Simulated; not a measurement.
# Cs: phonons at three volumes

Cs (space group Im3̄m, No. 229), a = 6.010 Å. Phonons computed with PBEsol in the unnamed code at this volume V and at 0.97 and 1.03 V.

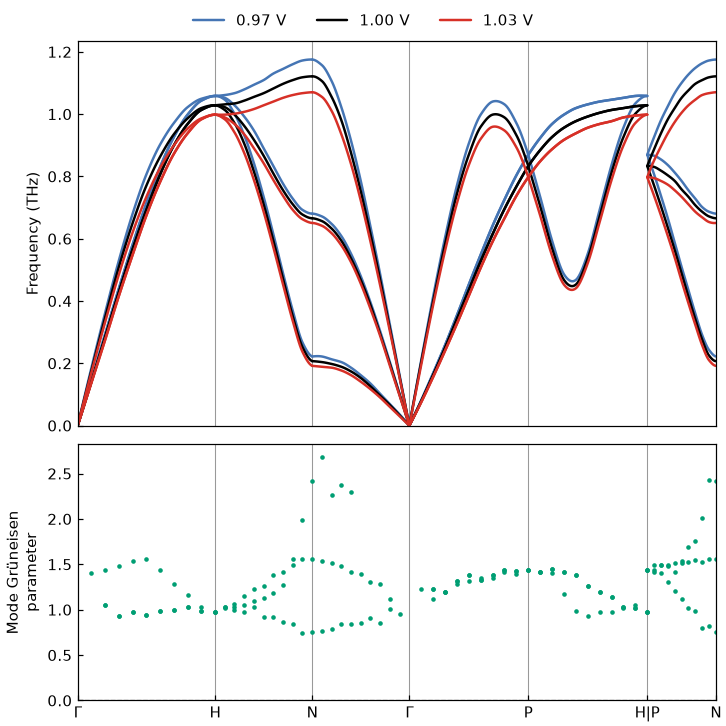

From 97 to 103 % of the volume the highest frequency goes from 1.18 THz to 1.07 THz. Every branch softens as the crystal expands. The lower panel gives the mode Grüneisen parameters, −d ln ω / d ln V, one dot for each branch and wavevector. Their median on this path is 1.26.

Wall times in the study that this comes from, which may hold more runs than are used here (unnamed code, PBEsol, Cs, 1 atom, cutoff 420 eV), all on 4 threads of Intel Xeon Platinum 8488C (Sapphire Rapids), shared host:

| run | k-mesh | q-mesh | runs | wall time |
| --- | --- | --- | --- | --- |
| SCF | 4×4×4 | – | 1 | 7.1 s |
| cell relaxation | 10×10×10 | – | 1 | 3.5 s |
| cell relaxation | 12×12×12 | – | 1 | 2.1 s |
| DFPT phonons | 12×12×12 | 4×4×4 | 3 | 2.2 to 2.4 min each |
| SCF | 12×12×12 | – | 2 | 1.3 to 1.4 s each |
